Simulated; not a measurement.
# LiF (Fm-3m): H_i (bond centre, by F), q = −1, part 2 of 2

Wanted: the geometry of H_i (bond centre, by F) at charge −1 in LiF (Fm-3m), and the states that it brings. We take a cell of 54 host atoms with 1 H put in.

Plane-wave PAW DFT, PBEsol and r2SCAN; relaxation and single points of a defect supercell at fixed charge in a uniform background.

So far: Set-up; Relaxing the atoms, PBEsol.

### 3. Levels and charges at this geometry

Level of this step: plane-wave PAW DFT, PBEsol; single point of a charged defect supercell on the structure relaxed with PBEsol; PAW set soft_1.

Defect states can disperse in a cell of this size, so the energy is taken again at a 2×2×2 shifted mesh, on the relaxed structure. This run also reports how far each state near the gap is spread.

The sampling is now a 2×2×2 shifted mesh.

qm1.point/input.yaml

```yaml
crystal:
  checkpoint: "../qm1.relax.run"
  host: checkpoint
total_charge: -1
basis:
  ecutwfc: 420
  xc_grid: 2
hamiltonian:
  xc: pbesol
  pseudopotentials: { kind: paw, paw: { folder: soft_1 }, xc_functional: pbe }
kpoints:
  mp_grid: { grid: [2, 2, 2], shift: [0.5, 0.5, 0.5] }
scf:
  occupations: { method: fermi_dirac, width: 0.01 }
  max_iter: 80
output:
  forces: true
  eigenvalues: true
  charged_corrections:
    epsilon: 2.09
    static_epsilon: 9.46
    defect_position: [0.416667, 0.583333, 0.583333]
  eigenstates: { localisation: true }
  populations: true
  band_densities: [{ bands: [v1, v1] }, { bands: [c1, c1] }]
  write_density: true
  write_potential: true
  volumetric_format: npy
  elf: true
checkpoint:
  read: "../qm1.relax.run"
  write: "../qm1.point.run"
  compress: false
  write_wavefunctions: false
  write_every: 100000
```

The run is started by

```console
$ dft run input.yaml --threads 4 --pin off --max-ram 7536MiB --backend cpu --events-out ev --progress --plain --runs-dir out
```

Numbers of over 12 decimals in the logs are rounded to 6 here.

What it wrote:

```text
[...]
crystal.checkpoint: the structure is that of <dir>, a `relax` run, at its step 13: its result, under pbesol at a charge of -1 e; 55 atoms read, 0 with a starting moment; crystal.structure_sha256 for this input is
[...]
Crystal: 55 atoms, lattice volume = 434.138 Å³
Basis set: ecut = 420 eV, 8441 PW (Γ), exchange–correlation on 120×120×120 points (8 copies of the dense FFT grid, shifted against one another)
Bands: 191, of which v1, the nominal top of the filled ones, is band 136 counted from 1 (135 counted from 0)
Symmetry: 1 space group operations
[...]
k-points: 4 of 8 (time reversal used)
[...]
Stability of the state it starts from, as read at its close in the unpolarized treatment: not read negative (Ritz values of 1 − χ₀K, real part plus size of imaginary part, from 1.1 to 1.2, by its mixing steps under no symmetry)
[...]
iter 1 solved again at ethr=7.50e-7 eV; its pass at ethr=3.10e-3 eV (dr2=2.04e-3 eV) is discarded
[...]
SCF iter   6: F=-27183.012697 eV  HF=-27183.012697 eV  |F-HF|=5.17e-9  |Δ(HF+E_count)|=   6.79e-8  Δρ=1.93e-6  dr2=1.19e-8  ethr=3.68e-11  ⟨swp⟩=6.8  Hψ=3414  notcnv=0
SCF 1 converged in 6 iterations: F = -27183.012697 eV  dr2 = 1.19e-8
[...]
SCF converged after 6 iterations
Free energy (F): -27183.012697 eV
[...]
Internal energy: -27183.012697 eV  (E = F + TS)
E sigma→0 (E₀):  -27183.012697 eV
Fermi energy:    8.092367 eV
[...]
--- Forces (eV/Å), atoms counted from 1 ---
  atom   1  Li    -0.00178282    -0.00145630    -0.00107991
  atom   2  F     -0.00035914    -0.00020237     0.00003177
  [... 9 atoms left out ...]
  atom  12  F     -0.00116832    -0.00104332    -0.00135412
  [... 3 atoms left out ...]
  atom  16  F     -0.00168919    -0.00159445    -0.00102183
  [... 11 atoms left out ...]
  atom  28  F      0.01438451     0.01101940     0.01293889
  atom  29  Li     0.00102536     0.00055751    -0.00351800
  atom  30  F      0.00569770     0.00382690     0.00223040
  [... 2 atoms left out ...]
  atom  33  Li     0.00185982    -0.00340381     0.00035220
  [... 1 atom left out ...]
  atom  35  Li    -0.01076640     0.01093318     0.01161616
  [... 11 atoms left out ...]
  atom  47  Li     0.01000571    -0.00621313     0.01054699
  [... 3 atoms left out ...]
  atom  51  Li     0.01085430     0.01123889    -0.00733895
  [... 3 atoms left out ...]
  atom  55  H     -0.01809286    -0.00814333    -0.01057869
  max |Σ_I F_I| component: 9.93e-6 eV/Å
--- Charged-cell corrections in eV (Makov–Payne, q = -1.000 e, ε = 2.090 of the electrons, 9.460 with the ions) ---
[...]
E_corr1          = +1.314032  (monopole, q²α_M/2εL)
  F Makov-Payne    = n/a  (the rows are of the electrons' constant alone; dft place-levels tells what screens the charge)
[...]
--- Band table (eV) ---
[...]
[... further k-points left out ...]
--- Löwdin populations: 55 sites ---
  site symbol       q [e]
     0     Li      2.2237
     1      F      7.7207
  [... 9 atoms left out ...]
    11      F      7.7208
  [... 3 atoms left out ...]
    15      F      7.7208
  [... 11 atoms left out ...]
    27      F      7.7371
    28     Li      2.2236
    29      F      7.7373
  [... 2 atoms left out ...]
    32     Li      2.2236
  [... 1 atom left out ...]
    34     Li      2.2481
  [... 11 atoms left out ...]
    46     Li      2.2479
  [... 3 atoms left out ...]
    50     Li      2.2480
  [... 3 atoms left out ...]
    54      H      1.6518
  spilling = 0.006114 (of n_electrons = 272.000000)
--- Band densities, each state counted as filled ---
  window                                       electrons  max residual (eV)  cut levels
  bands: [v1, v1]                               2.000000             1.8e-9           0
  bands: [c1, c1]                               2.000000             4.8e-4           0
```

It took 29 s on 4 threads of Arm Neoverse V1, shared host; peak memory 1.7 GiB; 1.8 min of CPU time.

In the SCF lines HF is the Harris–Foulkes energy and dr2 the Hartree energy of the density residual, in eV; the loop may stop once dr2 is under the threshold and the program's other checks hold. Hψ counts applications of the Hamiltonian.

Under PBEsol at a 2×2×2 shifted mesh the largest force component on this structure is 0.02 eV/Å.

States next to the filling edge at the first k-point, on the run's own zero (eigenstates.tsv). The participation number counts the atoms that a state is spread over, of 55; bands count from 0.

| spin | band | energy (eV) | occupation | participation | largest share on | share |
| --- | --- | --- | --- | --- | --- | --- |
| both | 130 | 1.173 | 2.00 | 9.6 | F34 | 0.17 |
| both | 131 | 1.182 | 2.00 | 8.5 | F28 | 0.21 |
| both | 132 | 1.286 | 2.00 | 5.4 | F28 | 0.38 |
| both | 133 | 1.457 | 2.00 | 6.1 | F46 | 0.32 |
| both | 134 | 1.469 | 2.00 | 5.9 | F34 | 0.29 |
| both | 135 | 5.835 | 2.00 | 3.1 | H55 | 0.55 |
| both | 136 | 10.293 | 0.00 | 49.4 | F54 | 0.03 |
| both | 137 | 11.248 | 0.00 | 50.8 | F28 | 0.03 |
| both | 138 | 11.611 | 0.00 | 42.5 | F18 | 0.04 |
| both | 139 | 11.612 | 0.00 | 42.3 | F32 | 0.03 |
| both | 140 | 11.660 | 0.00 | 42.5 | F18 | 0.04 |

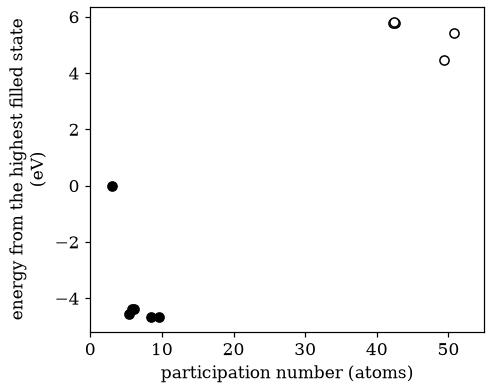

States next to the filling edge at the first k-point: energy against spread. Filled marks are occupied, open marks empty.

Under PBEsol at the first k-point of a 2×2×2 shifted mesh, the highest filled state is spread over 3 of 55 atoms, and the lowest empty one, 4.46 eV above it, is spread over 49 of 55 atoms.

Valence electrons by atom (Löwdin), nearest atoms first, with the excess over far atoms of the same element, which can also hold differences between inequivalent host sites (the log counts sites from 0):

| atom | distance from the centre (Å) | electrons | excess |
| --- | --- | --- | --- |
| Li35 | 0.97 | 2.248 | 0.024 |
| F28 | 1.27 | 7.737 | 0.015 |
| H55 | 1.39 | 1.652 | - |
| Li47 | 2.16 | 2.248 | 0.024 |
| Li51 | 2.18 | 2.248 | 0.024 |
| F12 | 2.26 | 7.721 | -0.001 |
| F16 | 2.27 | 7.721 | -0.001 |
| Li29 | 2.27 | 2.224 | 0.000 |

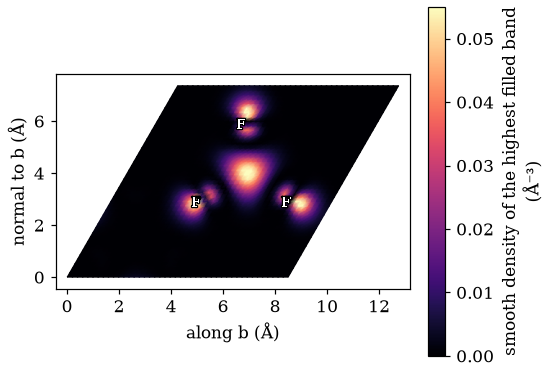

Smooth density of the highest filled band in the bc plane at fractional x = 0.417, through the centre, with atoms of F within 0.45 Å of it.

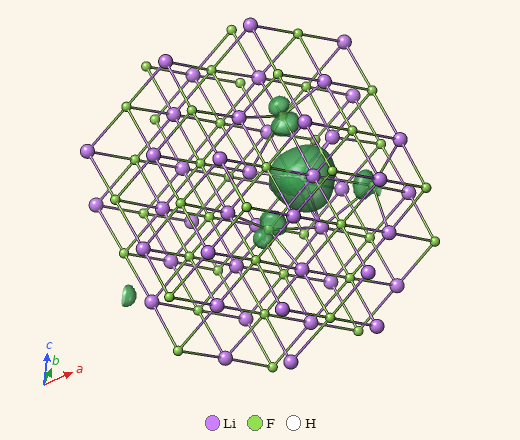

Surface of smooth density of the highest filled band = 0.081 Å⁻³, which holds about 70 % of the integral of its size. Atoms within 5.5 Å of the centre are drawn.

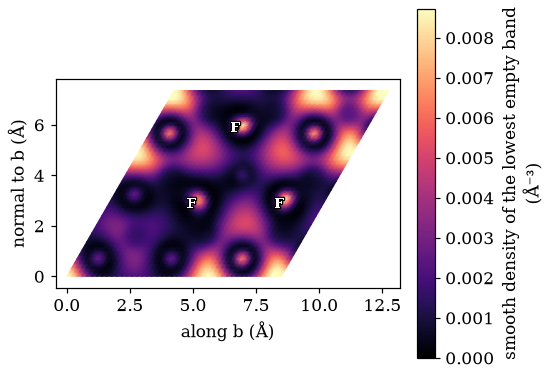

Smooth density of the lowest empty band in the bc plane at fractional x = 0.417, through the centre, with atoms of F within 0.45 Å of it.

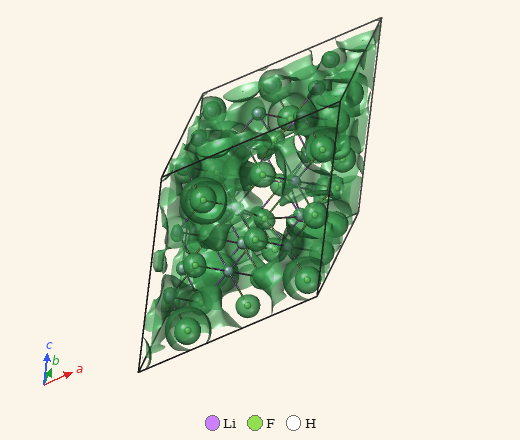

Surface of smooth density of the lowest empty band = 0.0047 Å⁻³, which holds about 70 % of the integral of its size. H lies hidden behind other atoms in this view.

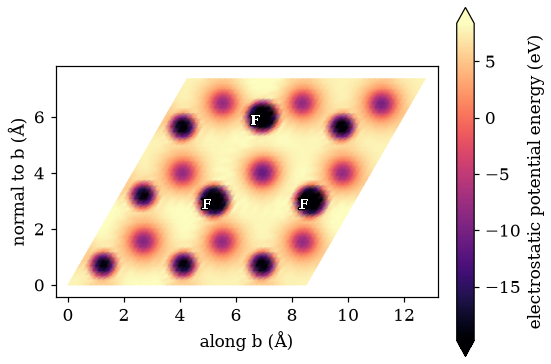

Electrostatic potential energy in the bc plane at fractional x = 0.417, through the centre, with atoms of F within 0.45 Å of it. With pseudopotentials it is smooth inside the atoms' cores, unlike the true potential.

### 4. Single point on the relaxed structure, r2SCAN

r2SCAN on the same structure is run to see how far the result rests on the functional, though not on the errors that semilocal functionals share; the sampling changes too, to one point at (¼, ¼, ¼), so differences hold both changes.

The sampling is now one point at (¼, ¼, ¼).

qm1.r2scan/input.yaml

```yaml
crystal:
  checkpoint: "../qm1.relax.run"
  host: checkpoint
total_charge: -1
basis:
  ecutwfc: 500
  xc_grid: 2
hamiltonian:
  xc: r2scan
  pseudopotentials: { kind: paw, paw: { folder: soft_1 } }
kpoints:
  mp_grid: { grid: [1, 1, 1], shift: [0.25, 0.25, 0.25] }
scf:
  occupations: { method: fermi_dirac, width: 0.01 }
  max_iter: 80
output:
  forces: true
  eigenvalues: true
  charged_corrections:
    epsilon: 2.09
    static_epsilon: 9.46
    defect_position: [0.416667, 0.583333, 0.583333]
checkpoint:
  write: "../qm1.r2scan.run"
  compress: false
  write_wavefunctions: false
  write_every: 100000
```

What it wrote:

```text
[...]
Crystal: 55 atoms, lattice volume = 434.138 Å³
Basis set: ecut = 500 eV, 11017 PW (Γ), exchange–correlation on 128×128×128 points (8 copies of the dense FFT grid, shifted against one another)
Bands: 191, of which v1, the nominal top of the filled ones, is band 136 counted from 1 (135 counted from 0)
Symmetry: 1 space group operations
[...]
k-points: 1
[...]
SCF iter   1: F=—  HF=-27494.747655 eV  |F-HF|=—  |Δ(HF+E_count)|=         —  Δρ=6.67e-2  dr2=1.42e1  dr2_τ=6.16e-1  ethr=3.10e-3  ⟨swp⟩=5.0  Hψ=749  notcnv=0  defer=39
[...]
SCF iter   3: F=—  HF=-27500.877199 eV  |F-HF|=—  |Δ(HF+E_count)|=    1.55e0  Δρ=1.42e-2  dr2=4.59e-1  dr2_τ=5.01e-2  ethr=1.68e-3  ⟨swp⟩=4.0  Hψ=375  notcnv=0  defer=14
[...]
--- Forces (eV/Å), atoms counted from 1 ---
  atom   1  Li    -0.00002300     0.00095705     0.00033842
  atom   2  F     -0.00007381     0.00082374     0.00020642
  [... 9 atoms left out ...]
  atom  12  F     -0.00399733     0.00228483    -0.00011722
  [... 3 atoms left out ...]
  atom  16  F     -0.00451308    -0.00096452     0.00212494
  [... 11 atoms left out ...]
  atom  28  F     -0.02970413    -0.03246597    -0.03059351
  atom  29  Li    -0.00489838    -0.00235832     0.00354312
  atom  30  F      0.03512426     0.03387253    -0.03626291
  [... 2 atoms left out ...]
  atom  33  Li    -0.00400721     0.00292464    -0.00453572
  [... 1 atom left out ...]
  atom  35  Li    -0.02726924     0.02756295     0.02910007
  [... 11 atoms left out ...]
  atom  47  Li     0.02749351    -0.02402405     0.02807037
  [... 3 atoms left out ...]
  atom  51  Li     0.02887969     0.02836776    -0.02492366
  [... 3 atoms left out ...]
  atom  55  H     -0.00459966     0.00465424     0.00214130
  max |Σ_I F_I| component: 5.82e-3 eV/Å
[...]
E_corr1          = +1.314032  (monopole, q²α_M/2εL)
[...]
--- Band table (eV) ---
[...]
[key lines of the parts left out:]
SCF converged after 10 iterations
Free energy (F): -27500.805232 eV
Fermi energy:    8.240604 eV
```

Run time: 13 s. Hardware: 4 threads; peak memory 1 GiB.

Under r2SCAN at one point at (¼, ¼, ¼) the largest force component on this structure is 0.04 eV/Å. Filled and empty levels lie 5.36 eV apart, against 4.48 eV under PBEsol at the same k-points.

From the caveats of place-levels on the PBEsol run of this state at a 2×2×2 shifted mesh, each cut to its opening words:

- charge −1: its alignment with the host at atomic sites is doubtful: the cell is too small to show whether the defect's potential has decayed: take a larger one

### 5. Outcome

```
charge                                                                 : −1
total moment                                                           : none, the run has no spin polarisation
energy gained in the first finished relaxation of this state as set up : 8.54 eV, from the start as set up
largest displacement from the places given at the start (PBEsol)       : 1.39 Å
neighbours of H55 (PBEsol)                                             : Li 1.67, Li 1.67, Li 1.67, Li 1.67, F 2.11, F 2.11, F 2.12, F 2.12 Å
correction by place-levels, image charge and alignment (PBEsol)        : 0.29 eV
highest filled state at the first k-point                              : spread over 3 of 55 atoms
lowest empty state at the first k-point                                : 4.46 eV above it, spread over 49 of 55 atoms
```

At charge −1 the cell relaxes by 8.54 eV from its start (a figure that depends in part on that start) in its first finished relaxation; after the last one (PBEsol) atoms stand up to 1.39 Å from the places given at the start; at the first k-point the highest filled state is spread over 3 of 55 atoms and the lowest empty one lies 4.46 eV above it. place-levels (PBEsol) holds charge −1 at 0 μB, and puts (0/−1) at 5.42 eV (no change of the lowest state) above the valence top, with a gap of 9.06 eV. The energy fell by 8.544 eV from the randomly displaced start; against the sites as typed, H55 ends farthest off, by 1.39 Å, once the mean shift is taken out. H55 ends 1.39 Å from where it was put, so the defect's name tells the start alone. Against a neutral run at the same places, place-levels reads the difference in charge as narrow (0.65 Å where it is widest against the cell, wide from 1.20 Å); the carrier so read can be that of either run. Keep in mind: the images are only 8.5 Å apart; PBEsol makes the gap too small and tends to spread out bound carriers.

[Logs are printed without paths, hosts, clocks, repeated set-up lines and the standing remarks that a program may print on its own settings, such as how far it seeks lower states.]

[Hosts, paths, dates, database ids (printed as entryN), source tags and the programs' standing remarks are cut or masked in the printed files.]

[A defect's name tells the site on which it was built; relaxed atoms can leave that site.]

[For some hosts the program warned that the k-mesh of the response run may be too coarse for force constants and the static dielectric constant; such warnings are not shown here.]
